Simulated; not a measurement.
## Formation energy and levels of the substitutional impurity F_O in SnO2 (P4_2/mnm)

Charge states of F_O in SnO2 (P4_2/mnm), set against the band edges. Model: a cell of 72 host atoms with 1 O taken out and 1 F put in.

Calculated with an electronic-structure code; place-levels on r2SCAN runs: charge-transition levels and formation energies with image-charge correction and potential alignment at the atomic sites; PAW set soft_1.

**What experiment says.**

For SnO2, rutile (undoped SnO2, literature value), “Effect of Cu F Co-doping on the Properties of AgSnO2 Contact” (2019, pmc:6679235) quotes earlier work: band gap (band gap of intrinsic SnO2, quoted experimental value) 3.6 eV [Literature value cited in passing in the theory part; measurement method, temperature and …].

In doubt: warnings of the run leave room for a lower electronic state (in some of the runs), so energies may not be the lowest and differences between runs may mislead.

**1. Starting point**

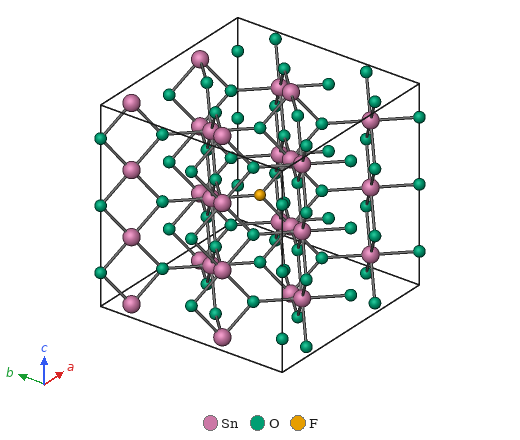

Start, viewed from a free direction; tin pink, oxygen teal, fluorine orange. Bonds to atoms that aren't drawn are left out. Some periodic images of atoms are drawn too.

The cell holds 72 atoms: 24 Sn, 47 O and 1 F. Cell: a = 9.516 Å, b = 9.516 Å, c = 9.602 Å, α = 90.0°, β = 90.0°, γ = 90.0°. It derives from SnO2 (space group P4_2/mnm). Nearest the centre at fractional (0.403, 0.597, 0.500): F28 at 0.00 Å, Sn25 at 2.06 Å, Sn62 at 2.07 Å, Sn68 at 2.07 Å, O45 at 2.61 Å, O65 at 2.92 Å, O71 at 2.92 Å, O30 at 2.92 Å.

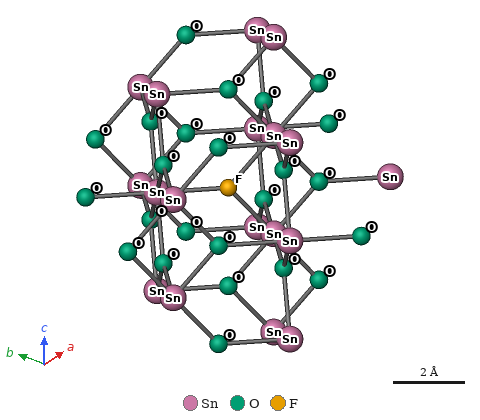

The atoms within 5 Å of the centre.

Screening for the image-charge correction: ε∞ = (4.60, 4.60, 4.91), ε0 = (13.48, 13.48, 10.42), from a response run on this crystal (DFPT, PBEsol) at that run's own cell.

The cell's shortest repeat is 9.5 Å.

**2. The runs of each charge state**

Levels follow from differences of total energies between charge states, each relaxed by itself.

Random displacements of about 0.05 Å break the site symmetry at the start, so that the relaxation can reach a distorted minimum if there is one. Forces are taken at one point at (¼, ¼, ¼). The cell holds 1 electron more than the neutral one, with a uniform background that keeps it neutral on the whole.

The sampling was tested on the host first: at the k-points planned (1x1x1 shifted 0.25 0.25 0.25) its energy lies 0.000 eV an atom from the dense-mesh value, under the bound of 0.02 eV set for this test; that bounds the host's error, not the defect's.

One of the inputs; charge, spin and start change from state to state.

Input file qm1.relax/input.yaml:

```yaml
crystal:
  lattice:
    - [9.51550307, 0.0, 0.0]
    - [0.0, 9.51550307, 0.0]
    - [0.0, 0.0, 9.60204439]
  atoms:
    - { symbol: Sn, position: [0.25, 0.25, 0.16666667] }
    - { symbol: Sn, position: [0.0, 0.0, 0.0] }
[... 4 atom lines left out ...]
    - { symbol: Sn, position: [0.25, 0.25, 0.5] }
[... 1 atom line left out ...]
    - { symbol: O, position: [0.09702862, 0.40297138, 0.5] }
[... 2 atom lines left out ...]
    - { symbol: O, position: [0.34702862, 0.34702862, 0.33333333] }
[... 5 atom lines left out ...]
    - { symbol: O, position: [0.34702862, 0.34702862, 0.66666667] }
    - { symbol: Sn, position: [0.25, 0.75, 0.16666667] }
[... 2 atom lines left out ...]
    - { symbol: O, position: [0.40297138, 0.59702862, 0.16666667] }
[... 2 atom lines left out ...]
    - { symbol: Sn, position: [0.25, 0.75, 0.5] }
[... 2 atom lines left out ...]
    - { symbol: F, position: [0.40297138, 0.59702862, 0.5] }
    - { symbol: O, position: [0.15297138, 0.65297138, 0.33333333] }
    - { symbol: O, position: [0.34702862, 0.84702862, 0.33333333] }
[... 3 atom lines left out ...]
    - { symbol: O, position: [0.40297138, 0.59702862, 0.83333333] }
    - { symbol: O, position: [0.15297138, 0.65297138, 0.66666667] }
    - { symbol: O, position: [0.34702862, 0.84702862, 0.66666667] }
[... 8 atom lines left out ...]
    - { symbol: O, position: [0.59702862, 0.40297138, 0.5] }
[... 15 atom lines left out ...]
    - { symbol: Sn, position: [0.75, 0.75, 0.5] }
    - { symbol: Sn, position: [0.5, 0.5, 0.33333333] }
    - { symbol: O, position: [0.59702862, 0.90297138, 0.5] }
[... 1 atom line left out ...]
    - { symbol: O, position: [0.65297138, 0.65297138, 0.33333333] }
[... 2 atom lines left out ...]
    - { symbol: Sn, position: [0.5, 0.5, 0.66666667] }
[... 2 atom lines left out ...]
    - { symbol: O, position: [0.65297138, 0.65297138, 0.66666667] }
    - { symbol: O, position: [0.84702862, 0.84702862, 0.66666667] }
  host:
    repeats: [2, 2, 3]
    atoms:
      - { symbol: Sn, position: [0.5, 0.5, 0.5] }
      - { symbol: Sn, position: [0.0, 0.0, 0.0] }
      - { symbol: O, position: [0.19405723, 0.80594277, 0.5] }
      - { symbol: O, position: [0.80594277, 0.19405723, 0.5] }
      - { symbol: O, position: [0.30594277, 0.30594277, 0.0] }
      - { symbol: O, position: [0.69405723, 0.69405723, 0.0] }
total_charge: -1
basis:
  ecutwfc: 500
  xc_grid: 2
hamiltonian:
  xc: r2scan
  pseudopotentials: { kind: paw, paw: { folder: soft_1 } }
kpoints:
  mp_grid: { grid: [1, 1, 1], shift: [0.25, 0.25, 0.25] }
scf:
  occupations: { method: fixed }
  max_iter: 60
output:
  forces: true
  charged_corrections:
    epsilon: [4.6, 4.6, 4.91]
    static_epsilon: [13.48, 13.48, 10.42]
    defect_position: [0.402971, 0.597029, 0.5]
relax:
  f_tol: 0.02
  max_steps: 80
  random_displacement: { amplitude: 0.05, seed: 5351 }
checkpoint:
  write: "../qm1.relax.run"
  compress: false
  write_wavefunctions: true
  write_every: 100000
```

Launch:

```console
$ dft run input.yaml --threads 4 --pin off --max-ram 15073MiB --backend cpu --events-out ev --progress --plain --runs-dir out
```

The relaxed structure is kept and the sampling changed to a 2×2×2 shifted mesh.

The run of this state that the levels use, under r2SCAN:

Input file qm1.point/input.yaml:

```yaml
crystal:
  checkpoint: "../qm1.relax.run"
  host: checkpoint
total_charge: -1
basis:
  ecutwfc: 500
  xc_grid: 2
hamiltonian:
  xc: r2scan
  pseudopotentials: { kind: paw, paw: { folder: soft_1 } }
kpoints:
  mp_grid: { grid: [2, 2, 2], shift: [0.5, 0.5, 0.5] }
scf:
  occupations: { method: fermi_dirac, width: 0.01 }
  max_iter: 60
output:
  forces: true
  eigenvalues: true
  charged_corrections:
    epsilon: [4.6, 4.6, 4.91]
    static_epsilon: [13.48, 13.48, 10.42]
    defect_position: [0.402971, 0.597029, 0.5]
  eigenstates: { localisation: true }
  populations: true
  band_densities: [{ bands: [v1, v1] }, { bands: [c1, c1] }]
  write_density: true
  write_potential: true
  volumetric_format: npy
checkpoint:
  read: "../qm1.relax.run"
  write: "../qm1.point.run"
  compress: false
  write_wavefunctions: false
  write_every: 100000
```

Relaxations under r2SCAN at one point at (¼, ¼, ¼); times on 4 threads of Arm Neoverse V2, shared host:

```tsv
charge	moment (μB)	occupations	outcome	steps	largest displacement against the far atoms (Å)	time
−1	0	fixed	converged	5	0.14	2.4 min
0	1	fixed	converged	5	0.14	5.2 min
+1	0	fixed	converged	6	0.14	2.7 min
```

Single points under r2SCAN at a 2×2×2 shifted mesh; times on 4 threads of Arm Neoverse V2, shared host:

```tsv
charge	moment (μB)	occupations	outcome	time
−1	0	fermi-dirac	converged	3 min
0	1	fermi-dirac	converged	6 min
+1	0	fermi-dirac	converged	2.5 min
```

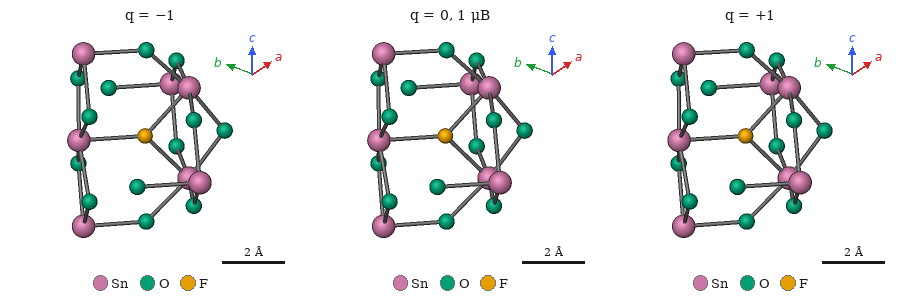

The structures near the centre after relaxation with r2SCAN, by charge.

Distances (Å) from F28 to the nearest atoms after relaxation with r2SCAN:

```tsv
charge	moment (μB)	1.	2.	3.	4.	5.	6.
−1	0	Sn 2.17	Sn 2.21	Sn 2.21	O 2.61	O 2.86	O 2.86
0	1	Sn 2.18	Sn 2.20	Sn 2.20	O 2.60	O 2.86	O 2.86
+1	0	Sn 2.18	Sn 2.20	Sn 2.20	O 2.59	O 2.86	O 2.86
```

**3. place-levels, r2SCAN**

A charged cell interacts with its images and the background, and its potential has another zero than the host's. place-levels removes the first by a point-charge model, screened by the static dielectric constant since the ions have relaxed around the charge, and the second by comparing potentials at atoms far from the defect.

The host is a run of the defect-free crystal in the same cutoffs, grids and k-points, so that basis and sampling errors cancel in part in the differences. The host is run in a cell of 6 atoms on a matching mesh. Its band edges are searched through the zone by a band path, so the gap is smaller than, or equal to, that on the mesh. Chemical potentials are energies per atom of O (O2 molecule) and F (F2 molecule), run with the same functional and cutoff.

Input file levels.point.yaml:

```yaml
host:
  run: host.point.run
states: [qm1.point.run, q0_M1.point.run, qp1.point.run]
geometry_from:
  qm1.point.run: qm1.relax.run
  q0_M1.point.run: q0_M1.relax.run
  qp1.point.run: qp1.relax.run
  host.point.run: host.relax.run
chemical_potentials:
  O:
    energy: -565.989614
    dataset: <sha256 of the dataset>
  F:
    energy: -806.862156
    dataset: "<sha256 of the dataset>"
epsilon: [4.6, 4.6, 4.91]
static_epsilon: [13.48, 13.48, 10.42]
vertical:
  - { from: qm1.point.run, to: qm1.point_neutral.run }
  - { from: qp1.point.run, to: qp1.point_neutral.run }
```

Launch:

```console
$ dft place-levels levels.point.yaml -- --threads 4 --pin off --max-ram 15073MiB
```

Numbers of over 12 decimals in the logs are rounded to 6 here.

The log of the run:

```text
[... repeated set-up lines and file paths are left out, and long positions are rounded to six places ...]
(+1/0) 1.810 eV above the valence edge (+2.616 eV without the band-filling correction), in the conduction band; not on the lower envelope
(0/-1) 1.795 eV above the valence edge (+2.814 eV without the band-filling correction), 0.000 eV under the conduction edge; not on the lower envelope
(+1/-1) 1.803 eV above the valence edge (+2.715 eV without the band-filling correction), in the conduction band: charges between them are lowest nowhere
formation energy of charge +1: -2.369 eV with the Fermi level at the valence edge
formation energy of charge 0: -0.559 eV with the Fermi level at the valence edge
formation energy of charge -1: +1.236 eV with the Fermi level at the valence edge
vertical -1 to 0: no energy, since no alignment is typed
  the change from vertical[0].from (qm1.point.run) to vertical[0].to (qm1.point_neutral.run): by its potential at epsilon [4.6, 4.6, 4.91] it stands at 0.427 0.574 0.500, with an rms radius of about 6.5 Å (3.7 3.7 3.9 Å across the planes of the cell's [...]
vertical +1 to 0: no energy, since no alignment is typed
  the change from vertical[1].from (qp1.point.run) to vertical[1].to (qp1.point_neutral.run): by its potential at epsilon [4.6, 4.6, 4.91] it stands at 0.422 0.578 0.500, with an rms radius of about 6.5 Å (3.6 3.6 3.9 Å across the planes of the cell's [...]
  edges by r2scan, gap 1.795 eV; the host is sampled to repeats of 26.91 Å
  the defect's cells are sampled to repeats of 26.91 Å, like sampling
  charge +1: -172482.9926 eV with its correction of +0.153 eV, at epsilon [13.48, 13.48, 10.42], aligned at sites: -0.0186 eV, mean over 39 atomic sites at or beyond 4.76 Å from the defect at [0.4030, 0.5970, 0.5000], with +0.000000 for the charge's moments [...]
  charge 0: +0.000 eV for its dipole among its images, +0.000 omitted
  charge -1: -172459.6955 eV with its correction of +0.024 eV, at epsilon [13.48, 13.48, 10.42], aligned at sites: +0.1478 eV, mean over 39 atomic sites at or beyond 4.76 Å from the defect at [0.4030, 0.5970, 0.5000], with +0.000000 for the charge's moments [...]
  of states[2] (qp1.point.run): it parts from the run at its places by a charge that spreads by about 3.9 Å along one vector (1.7 Å or more is wide), by its potential at epsilon [4.6, 4.6, 4.91], taken for that of held ions (one typed too small widens it), [...]
  of states[1] (q0_M1.point.run): a band-filling correction moves a carrier to the host's band edge, which changes its energy by -0.806 eV; its displacements don't fall off away from the defect: farther atoms stand 0.027 Å off the host's places. [...]
  of states[0] (qm1.point.run): it parts from the run at its places by a charge that spreads by about 3.9 Å along one vector (1.7 Å or more is wide), by its potential at epsilon [4.6, 4.6, 4.91], taken for that of held ions (one typed too small widens it), [...]
  of vertical[0].from (qm1.point.run): its displacements don't fall off away from the defect: farther atoms stand 0.027 Å off the host's places. [...]
  of vertical[0].to (qm1.point_neutral.run): its displacements don't fall off away from the defect: farther atoms stand 0.027 Å off the host's places. [...]
  of vertical[1].from (qp1.point.run): its displacements don't fall off away from the defect: farther atoms stand 0.027 Å off the host's places. [...]
  of vertical[1].to (qp1.point_neutral.run): its displacements don't fall off away from the defect: farther atoms stand 0.027 Å off the host's places. [...]
```

The job ended after 0.34 s (4 threads of Arm Neoverse V2, shared host).

Levels between the charges placed, in eV above the valence top:

```tsv
	gap (eV)	(+1/0)	(0/−1)
r2SCAN	1.80	1.81	1.80
```

Corrections by state:

```tsv
charge	moment (μB)	image terms and alignment (eV)	band filling (eV)	ε used	over the lowest of its charge, as the program ranks them, band filling apart (eV)
+1	0.0	0.153	-	principal values (10.42, 13.48, 13.48)	0.000
0	1.0	0.000	-0.806	-	0.000
−1	0.0	0.024	-1.824	principal values (10.42, 13.48, 13.48)	0.000
```

The charged structures listed were also run neutral, and place-levels reads from each pair, by the potential or the spins, how wide the charge is by which they differ; that can be the carrier of either run.

```tsv
charge	rms radius (Å)	spread where it is widest against the cell (Å)	wide from (Å)	reading
+1	6.5	3.95	1.66	wide
−1	6.5	3.95	1.66	wide
```

The neutral runs of these pairs need not share the spin of the lowest neutral state, and very wide values only mean spread over the cell.

From the program's caveats on the states, each cut to its opening words:

- charge +1, −1: it parts from the run at its places by a charge that spreads by about 3.9 Å along one vector (1.7 Å or more is wide), by its potential at epsilon [4.6, 4.6, [...]
- charge +1, 0 (1 μB), −1: its displacements don't fall off away from the defect: farther atoms stand 0.027 Å off the host's places
- charge 0 (1 μB): a band-filling correction moves a carrier to the host's band edge, which changes its energy by -0.806 eV
- charge 0 (1 μB): flagged: stability check not made
- charge −1: a band-filling correction moves a carrier to the host's band edge, which changes its energy by -1.824 eV

The host's formation energy from the elements is -1.867 eV per atom; it sets how far the chemical potentials can move.

Limit set by the element alone; other compounds of these elements are not counted. Chemical potentials from the elements' reference states: O 0.00 eV, Sn -5.60 eV, F 0.00 eV. Formation energies (O-rich), with the Fermi level at the valence top and at the conduction bottom (gap 1.80 eV):

```tsv
charge	at valence top (eV)	at conduction bottom (eV)	correction included (eV)
+1	-2.37	-0.57	0.15
0	-0.56	-0.56	-0.81
−1	1.24	-0.56	-1.80
```

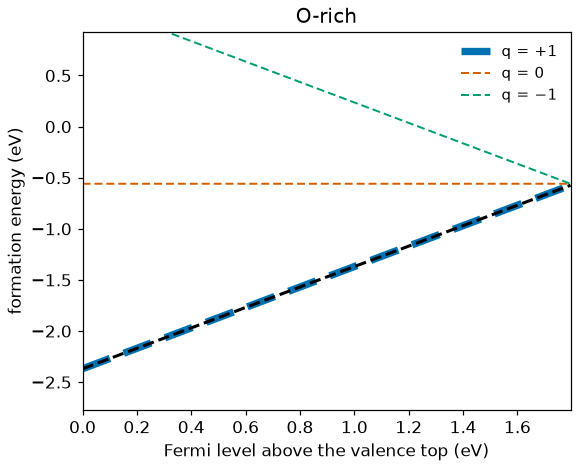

Formation energy against Fermi level; the thick line follows the lowest charge state.

Limit set by the element alone; other compounds of these elements are not counted. Chemical potentials from the elements' reference states: Sn 0.00 eV, O -2.80 eV, F 0.00 eV. Formation energy by charge state (Sn-rich; gap 1.80 eV):

```tsv
charge	at valence top (eV)	at conduction bottom (eV)	correction included (eV)
+1	-5.17	-3.37	0.15
0	-3.36	-3.36	-0.81
−1	-1.56	-3.36	-1.80
```

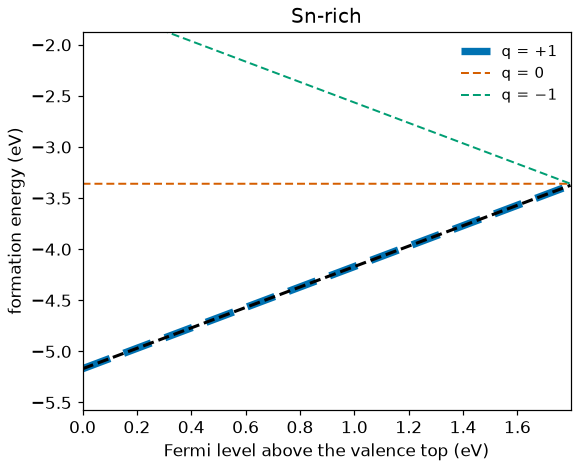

Formation energy against Fermi level; the thick line follows the lowest charge state.

The charge transition levels (eV, zero at the valence-band top of the host):

```tsv
	conduction bottom	valence top
F_O	1.80	0.00
```

```tsv
	level	energy (eV)
F_O	(+1/−1)	1.80
```

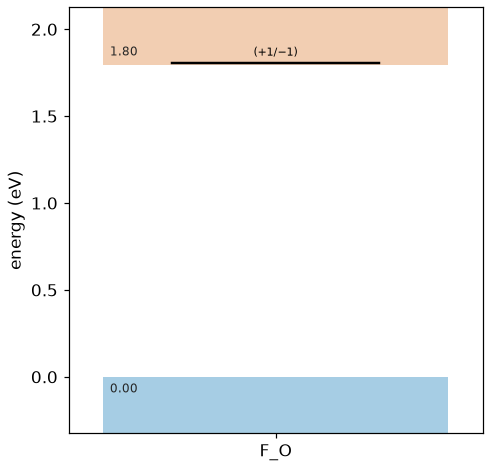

Charge transition levels. Shaded: valence and conduction bands.

**4. Effect of the sampling**

The relaxations' own energies give the levels at their sampling, for comparison.

Input file levels.relax_mesh.yaml:

```yaml
host:
  run: host.relax.run
states: [qm1.relax.run, q0_M1.relax.run, qp1.relax.run]
chemical_potentials:
  O:
    energy: -565.989614
    dataset: <sha256 of the dataset>
  F:
    energy: -806.862156
    dataset: "<sha256 of the dataset>"
```

Launch:

```console
$ dft place-levels levels.relax_mesh.yaml -- --threads 4 --pin off --max-ram 15073MiB
```

The log of the run:

```text
[...]
formation energy of charge +1: -2.368 eV with the Fermi level at the valence edge
formation energy of charge 0: -0.557 eV with the Fermi level at the valence edge
formation energy of charge -1: +1.238 eV with the Fermi level at the valence edge
  edges by r2scan, gap 1.795 eV; the host is sampled to repeats of 13.46 Å
[... the lines on each state left out ...]
```

Run time: 0.12 s. Hardware: 4 threads.

Levels between neighbouring charges, in eV above the valence top:

```tsv
	gap (eV)	(+1/0)	(0/−1)
one point at (¼, ¼, ¼)	1.80	1.81	1.80
a 2×2×2 shifted mesh	1.80	1.81	1.80
```

Going from one point at (¼, ¼, ¼) to a 2×2×2 shifted mesh moves formation energies against the elements by up to 0.00 eV; band-filling terms, which differ between samplings, are in these energies.

**5. Outcome**

```yaml
gap_of_the_host: 1.80 eV (r2SCAN)
level_plus_1_over_0: 1.81 eV above the valence top, past the conduction bottom, not a change between lowest states (2.62 eV above the valence top without the band-filling term)
level_0_minus_1: 1.80 eV above the valence top, at the conduction bottom, not a change between lowest states (2.81 eV above the valence top without the band-filling term)
lowest_of_the_charges_placed_just_above_the_valence_top_0p02_ev: +1
lowest_of_the_charges_placed_just_below_the_conduction_bottom_0p02_ev: +1
lowest_formation_energy_at_mid_gap_of_the_charges_run_o_rich: -1.47 eV
lowest_formation_energy_at_mid_gap_of_the_charges_run_sn_rich: -4.27 eV
```

Of the charges placed (−1, 0 and +1), +1 is the lowest from 0.02 eV above the valence top to 0.02 eV below the conduction bottom, a gap of 1.80 eV. Charges above +1 were not placed, so these runs say nothing of levels that involve them. States placed: +1 at 0 μB; 0 at 1 μB; −1 at 0 μB. Other spin states or structures, where not listed, weren't placed. The program finds carriers beyond a band edge of the host and adds a band-filling term at charge −1 (-1.82 eV) and 0 (-0.81 eV); steps to such a charge show no bound level, and a defect level inside a band would be read the same way. F is taken at its element; compounds, which aren't counted here, bound the chemical potentials and would shift these formation energies. The lowest formation energy (O-rich and Sn-rich) is negative across the gap, so the defect would form by itself: these chemical potentials lie beyond what competing compounds allow, or the host is unstable against it. Going from one point at (¼, ¼, ¼) to a 2×2×2 shifted mesh moves formation energies against the elements by up to 0.00 eV; band-filling terms, which differ between samplings, are in these energies. What this leaves open: r2SCAN makes the gap too small and tends to spread out bound carriers; where a gas molecule sets a chemical potential or the host's formation energy, its binding is uncorrected; spin–orbit coupling, which can matter with heavy atoms, is left out.

Calculation against experiment:

| quantity | measured | r2SCAN |
| --- | --- | --- |
| band gap (least gap of the host) (eV) | 3.6 | 1.80 (-1.80 eV) |

Measured values from pmc:6679235 (2019).

Verdict: The band gap is off by -1.80 eV. Local and semilocal functionals usually give gaps below the measured ones. Spin-orbit coupling, left out here, can change the gap with such heavy elements. Zero-point and thermal motion shift the measured gap.

[Logs are printed without paths, hosts, clocks, repeated set-up lines and the standing remarks that a program may print on its own settings, such as how far it seeks lower states.]

[Hosts, paths, dates, database ids (printed as entryN), source tags and the programs' standing remarks are cut or masked in the printed files.]

[Where a table of states has a column of steps, it counts the stored structures, which are thinned; the runs took as many ionic steps or more.]

[A defect's name tells the site on which it was built; relaxed atoms can leave that site.]

[For some hosts the program warned that the k-mesh of the response run may be too coarse for force constants and the static dielectric constant; such warnings are not shown here.]
